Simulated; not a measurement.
# CaBe3F6: one candidate of a structure search

Where does this trial cell of CaBe3F6 go when cell and atoms are let free?

Computed with an electronic-structure code (DFT PBE, scalar-relativistic, plane waves, PAW, unless a step's input says otherwise).

### 1 The starting structure

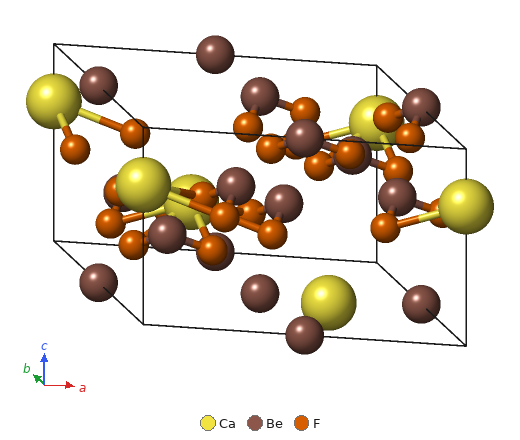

The starting structure, seen slightly off an axis (calcium yellow, beryllium brown, fluorine orange). Atoms on the faces are drawn again on the opposite ones. The cell drawn here is the conventional one.

As a file:

```
CELL_PARAMETERS angstrom
4.04699 2.33653 1.65218
-4.04699 2.33653 1.65218
0.00000 -4.67306 1.65218
ATOMIC_POSITIONS crystal
Ca 0.70830 0.70830 0.70830
Be 0.50000 0.50000 0.00000
Be 0.00000 0.50000 0.50000
Be 0.50000 0.00000 0.50000
F 0.32171 0.56622 0.82316
F 0.82316 0.56622 0.32171
F 0.56622 0.32171 0.82316
F 0.56622 0.82316 0.32171
F 0.82316 0.32171 0.56622
F 0.32171 0.82316 0.56622
```

The cell is invented: 4-connected net, bridging atoms on its edges, bridges bent, guests in its cages (R3m, No. 160). Its size is a rough estimate.

### 2 Probe: one point on a coarse mesh

Input file input.yaml:

```yaml
crystal:
  lattice:
    - [4.04698686, 2.33652895, 1.65217547]
    - [-4.04698686, 2.33652895, 1.65217547]
    - [0.0, -4.67305791, 1.65217547]
  atoms:
    - { symbol: Ca, position: [0.7083, 0.7083, 0.7083] }
    - { symbol: Be, position: [0.5, 0.5, 0.0] }
    - { symbol: Be, position: [0.0, 0.5, 0.5] }
    - { symbol: Be, position: [0.5, 0.0, 0.5] }
    - { symbol: F, position: [0.3217065, 0.56621538, 0.8231589] }
    - { symbol: F, position: [0.8231589, 0.56621538, 0.3217065] }
    - { symbol: F, position: [0.56621538, 0.3217065, 0.8231589] }
    - { symbol: F, position: [0.56621538, 0.8231589, 0.3217065] }
    - { symbol: F, position: [0.8231589, 0.3217065, 0.56621538] }
    - { symbol: F, position: [0.3217065, 0.8231589, 0.56621538] }
basis:
  ecutwfc: 420
kpoints:
  mp_grid: { grid: [4, 4, 4] }
hamiltonian:
  xc: pbe
scf:
  occupations: { method: gaussian, width: 0.1 }
  lower_state_search: "off"
output:
  forces: true
  stress: true
  eigenvalues: true
```

Run with:

```console
> dft run input.yaml --threads 1 --pin off --max-ram 2560MiB --backend cpu --events-out ev --progress --plain --runs-dir out
```

Output:

```text
Warning: RAYON_NUM_THREADS=1 ignored (pool sized by the plan → 1); use --threads N
Engine: dft, aarch64-unknown-linux-gnu
Pseudopotentials: kind: paw
Pseudopotential: Ca, paw, valence charge 10, recommended cutoff 420 eV (normal), Ca.paw
Pseudopotential: Be, paw, valence charge 2, recommended cutoff 420 eV (normal), Be.paw
Pseudopotential: F, paw, valence charge 7, recommended cutoff 420 eV (normal), F.paw
Functional definition: PBE
  parameter kappa = 0.804
  parameter beta = 0.06672455060314922
  exchange = pbe_x(kappa = kappa, mu = beta*pi^2/3)
  correlation = pbe_c(beta = beta)
Crystal: 10 atoms, lattice volume = 93.737 Å³
Basis set: ecut = 420 eV, 1865 PW (Γ), exchange–correlation on 72×72×72 points (8 copies of the dense FFT grid, shifted against one another)
Bands: 39, of which v1, the nominal top of the filled ones, is band 29 counted from 1 (28 counted from 0)
Symmetry: 6 space group operations
Space group: R3m (ITA 160), of the structure as read, at distance tolerance 4.5e-5 Å
k-points: 13 of 64 (time reversal used)
Non-local potential: Ca, projectors of the file, l = 0: 3, l = 1: 2, l = 2: 2
Non-local potential: Be, projectors of the file, l = 0: 2, l = 1: 2, l = 2: 1
Non-local potential: F, projectors of the file, l = 0: 2, l = 1: 2, l = 2: 1
PAW form: soft (Blöchl's): semilocal exchange-correlation on the pseudo side does not see the compensation charge
PAW one-centre angular grid: Ca, 110 points (default); XC on 64 Gauss nodes
PAW one-centre angular grid: Be, 110 points (default); XC on 64 Gauss nodes
PAW one-centre angular grid: F, 110 points (default); XC on 64 Gauss nodes
Initial density: superposition of atomic densities (neutral atoms: chi_scale 0, normalization atom), corrected by the library's trained network
Initial wavefunctions: pseudopotential atomic-orbital guess
Functional: x = pbe(κ = 0.804, μ = 0.2195149727645171), c = pbe(β = 0.06672455060314922)
SCF iter   1: F=—  HF=-6938.440129 eV  |F-HF|=—  |Δ(HF+E_count)|=         —  Δρ=1.88e-2  dr2=6.67e-1  ethr=1.77e-3  ⟨swp⟩=12.1  Hψ=3146  notcnv=0
preconditioner: auto → Resta (q_TF=auto, 2.519 Å⁻¹)  ε∞=3.7  [insulator: Δε(μ)=1.402 eV  Ē_g=15.521 eV  σ=0.100 eV  W_gap=1.00  n_scr=18 (ndim 8)  ℏωp=25.4 eV  f_vac=0.073  D(μ)=0.00/eV (n_scr^D=0)  ε∞_Penn≈3.7]
SCF iter   2: F=—  HF=-6938.273568 eV  |F-HF|=—  |Δ(HF+E_count)|=   1.67e-1  Δρ=1.01e-2  dr2=2.46e-1  ethr=1.15e-3  ⟨swp⟩=2.0  Hψ=714  notcnv=0  defer=27
SCF iter   3: F=—  HF=-6938.200288 eV  |F-HF|=—  |Δ(HF+E_count)|=   7.33e-2  Δρ=5.71e-3  dr2=3.64e-2  ethr=4.24e-4  ⟨swp⟩=2.0  Hψ=596  notcnv=0  defer=1
automatic band count: iteration 3 solves 37 bands in place of 39: the levels show a gap, and the empty bands left out lie too high to hold charge; the band table lists the bands solved (type scf.n_extra_bands for more)
SCF iter   4: F=—  HF=-6938.188785 eV  |F-HF|=—  |Δ(HF+E_count)|=   1.15e-2  Δρ=8.72e-4  dr2=4.68e-4  ethr=6.28e-5  ⟨swp⟩=2.2  Hψ=836  notcnv=0  defer=13
SCF iter   5: F=—  HF=-6938.188919 eV  |F-HF|=—  |Δ(HF+E_count)|=   1.34e-4  Δρ=2.35e-4  dr2=4.77e-5  ethr=8.07e-7  ⟨swp⟩=2.0  Hψ=725  notcnv=0  defer=6
automatic band count: iteration 5 solves 36 bands in place of 37: the levels show a gap, and the empty bands left out lie too high to hold charge; the band table lists the bands solved (type scf.n_extra_bands for more)
SCF iter   6: F=—  HF=-6938.188866 eV  |F-HF|=—  |Δ(HF+E_count)|=   5.32e-5  Δρ=5.58e-5  dr2=3.45e-6  ethr=8.22e-8  ⟨swp⟩=2.0  Hψ=735  notcnv=0  defer=6
SCF iter   7: F=—  HF=-6938.188868 eV  |F-HF|=—  |Δ(HF+E_count)|=   2.23e-6  Δρ=1.10e-5  dr2=1.50e-7  ethr=5.94e-9  ⟨swp⟩=2.3  Hψ=682  notcnv=0  defer=6
SCF iter   8: F=-6938.188868 eV  HF=-6938.188868 eV  |F-HF|=2.43e-9  |Δ(HF+E_count)|=   2.87e-8  Δρ=2.08e-6  dr2=4.99e-9  ethr=1.72e-10  ⟨swp⟩=9.2  Hψ=1914  notcnv=0
SCF 1 converged in 8 iterations: F = -6938.188868 eV  dr2 = 4.99e-9
SCF converged after 8 iterations
Free energy (F): -6938.188868 eV
Harris-Foulkes:  -6938.188868 eV  (|F-HF|=2.43e-9)
Internal energy: -6938.188868 eV  (E = F + TS)
E sigma→0 (E₀):  -6938.188868 eV
Fermi energy:    10.631749 eV
--- Per-component energies (eV) ---
  E_band       = -395.299359
  E_kinetic    = 1652.524971
  E_local      = -5297.955397  (includes V_loc(G=0)·N_el)
  E_nonlocal   = 538.117817
  E_hartree    = 2029.080697
  E_xc         = -686.773645
  E_vxc        = -862.595853  (∫ρ·V_xc dr)
  E_paw        = -2256.321219  (= ΣΔE_a)
  E_vpaw       = -483.566303  (= ΣTr[D̂ρ^β])
  E_aug_tail   = 0.013269  (compensation charges beyond the density's cutoff)
  E_ewald      = -2916.875362
  E_smearing   = -0.000000  (= −TS)
  E_closure    = 0.000000  (closes the sum)
  Σ components = -6938.188868   (vs F -6938.188868, Δ=0.00e0)
--- Forces (eV/Å), atoms counted from 1 ---
  atom   1  Ca    -0.00000000    -0.00000000     1.59413399
  atom   2  Be     0.00000000   -11.88053911     6.41055772
  atom   3  Be    10.28884868     5.94026955     6.41055774
  atom   4  Be   -10.28884868     5.94026955     6.41055774
  atom   5  F     -8.81760505     4.42663914    -3.47097174
  atom   6  F     -8.24238447     5.42295041    -3.47097174
  atom   7  F      8.81760505     4.42663914    -3.47097174
  atom   8  F      8.24238447     5.42295041    -3.47097174
  atom   9  F      0.57522058    -9.84958954    -3.47097175
  atom  10  F     -0.57522058    -9.84958954    -3.47097175
  max |Σ_I F_I| component: 2.33e-5 eV/Å
--- Stress (GPa, compression-positive) ---
      114.714978      -0.000000       0.000000
        0.000000     114.714978       0.000000
        0.000000       0.000000      59.340287
  P = ⅓ Tr σ = 96.2567 GPa (962.567 kbar)
--- Band table (eV; the first three rows and the last of 13) ---
  k-point 0: bands = ["-32.8530", "-21.2331", "-20.1355", "-20.1355", "-19.9365", "-18.8013", "-18.8013", "-13.8632", "-13.8632", "-13.6246", "-4.1058", "-4.1058", "-3.6454", "-2.9629", "-2.9629", "-2.1196", "-2.1196", "-1.9951", "-0.0383", "-0.0383", "0.1396", "0.6590", "0.9891", "0.9891", "1.3819", "1.9588", "1.9588", "2.3109", "8.3106", "11.6139", "11.6139", "12.5149", "13.4499", "13.4499", "14.2921", "14.2921"]
  k-point 1: bands = ["-32.8522", "-21.1332", "-20.4080", "-20.1175", "-19.8887", "-18.8966", "-18.5915", "-13.8922", "-13.8316", "-13.6128", "-4.4039", "-4.1747", "-3.7655", "-2.9262", "-2.4444", "-2.2412", "-1.9796", "-1.8376", "0.0470", "0.0618", "0.2804", "0.4492", "0.5370", "0.9492", "1.2730", "1.7926", "2.1837", "2.4256", "8.9756", "11.3514", "11.6595", "12.5331", "13.1533", "13.2535", "13.9542", "14.4724"]
  k-point 2: bands = ["-32.8513", "-20.8655", "-20.8096", "-20.1064", "-19.8194", "-19.0061", "-18.4196", "-13.9207", "-13.8005", "-13.6019", "-4.6036", "-4.3043", "-3.7716", "-2.9627", "-2.3359", "-1.9519", "-1.9303", "-1.4022", "-0.3531", "-0.0155", "0.2550", "0.4373", "0.6184", "1.0339", "1.0447", "1.5367", "2.3963", "2.4721", "9.8826", "11.1861", "11.6602", "12.0886", "12.9722", "13.1037", "13.7245", "14.2318"]
  k-point 12: bands = ["-32.8489", "-20.7798", "-20.7798", "-19.9278", "-19.9278", "-19.7924", "-17.7231", "-13.8942", "-13.8942", "-13.5589", "-4.8867", "-3.6776", "-3.6776", "-3.4606", "-1.9899", "-1.7105", "-1.7105", "-1.3644", "-1.3644", "-1.0806", "0.0900", "0.0900", "1.2620", "1.5269", "1.5269", "2.1626", "2.1754", "2.1754", "10.0878", "11.2211", "11.2211", "12.2538", "12.7636", "12.7636", "14.2105", "14.7260"]
```

It took 5.2 s on 1 thread of Arm Neoverse V1, shared host; peak memory 0.31 GiB.

From the probe: pressure 96.3 GPa, largest force 13.50 eV/Å, gap on this mesh 1.10 eV. A cheap, loose relaxation comes first.

[end of part 1 of 3]
